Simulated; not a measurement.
# B₂H₂ (triplet): inputs that go wrong at scale of all distances = 1.747

3 inputs are run for B₂H₂ (triplet) as typed; the log has to tell whether the result can be used and what must change.

Computed with an electronic-structure code, Gaussian basis. Level: the settings change from run to run.

11 further runs of the same task are left out: 2 for a mislabelled method, 5 that didn't finish, 4 set aside as unsound or not needed.

**1. The geometry**

The geometry derives from a PBE0/def2-TZVP stationary point (not a proven minimum). All distances are scaled together.

4 atoms, charge 0, spin multiplicity 3.

Atoms are counted from 1 here; the program's logs count them from 0.

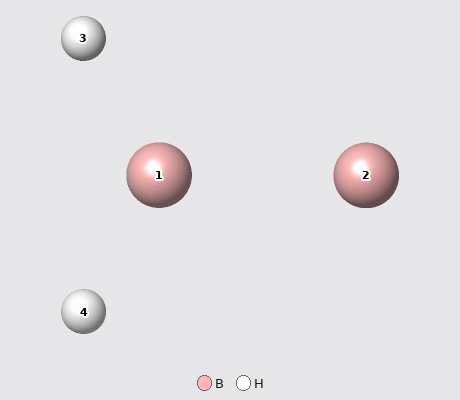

The structure; boron pink, hydrogen white; atoms are numbered from 1 in the order of the file.

**2. Attempt 1**

Contents of in.yaml:

```yaml
crystal:
  periodic: [false, false, false]
  atoms:
    - {symbol: B, position_ang: [0.000000, 0.000000, 1.180322]}
    - {symbol: B, position_ang: [0.000000, 0.000000, -1.588816]}
    - {symbol: H, position_ang: [0.000000, 1.830625, 2.190720]}
    - {symbol: H, position_ang: [0.000000, -1.830625, 2.190720]}
basis:
  gaussian: {orbitals: 6-31G, fitting: {mean_field: def2-universal-jkfit}}
magnetization: {spin_polarized: false, initial_magnetization: 2}
correlation: {method: fic_mrcisd_q, electrons: valence}
```

Started as:

```sh
$ dft run in.yaml --threads 1 --pin off --events-out ev --progress --plain --max-ram 2393MiB
```

Output:

```text
Error: this correlation method needs an active space: name one as the reference
```

Wall time 0.03 s (1 thread of Arm Neoverse V2, shared host).

What is wrong: The run was refused. This method needs an active space and has none. To mend it, add an active_space block.

**3. Attempt 2**

Contents of in.yaml:

```yaml
crystal:
  periodic: [false, false, false]
  atoms:
    - {symbol: B, position_ang: [0.000000, 0.300000, -1.588816]}
    - {symbol: B, position_ang: [0.000000, 0.000000, -1.588816]}
    - {symbol: H, position_ang: [0.000000, 1.830625, 2.190720]}
    - {symbol: H, position_ang: [0.000000, -1.830625, 2.190720]}
basis:
  gaussian: {orbitals: 6-31G}
magnetization: {spin_polarized: true, initial_magnetization: 2}
correlation: {method: ccsd, electrons: all}
accuracy: high
```

Launched as before.

Output, cut to the lines that bear on the results:

```text
Functional definition: HF
  name "HF"
  cite "Fock, Z. Phys. 61, 126 (1930) doi:10.1007/BF01340294"
  parent pbe
[...]
466 factors; integrals over basis functions are off by at most 3.2e-9 eV
[...]
mean field -1025.40194226 eV, -37.6828263357 hartree, gradient 8.3e-9 eV, S^2 2.000000; 1 other end points of the search recorded, 0 dependent functions left out
reference -1025.40194226 eV, -37.6828263357 hartree; 7, 5 occupied and 15, 17 virtual orbitals, 466 factors
second order -1.57083184 eV of doubles, -0.00000000 eV of singles
cycle   1  -1.77387390 eV  change   -2.0e-1 eV  update   2.5e-2
[...]
cycle  18  -1.84100335 eV  change   4.5e-10 eV  update  2.6e-10
Total energy: -1027.24294561 eV, -37.7504819610 hartree
```

Wall time 0.48 s (1 thread of Arm Neoverse V2, shared host).

What is wrong: The run converged, which proves nothing about the input. One atom lies on top of another. The shortest distance is 0.30 Å, against 2.09 Å in the geometry of step 1. Its energy belongs to another geometry. Cure: restore its position.

(Part 1 of 2 ends here.)
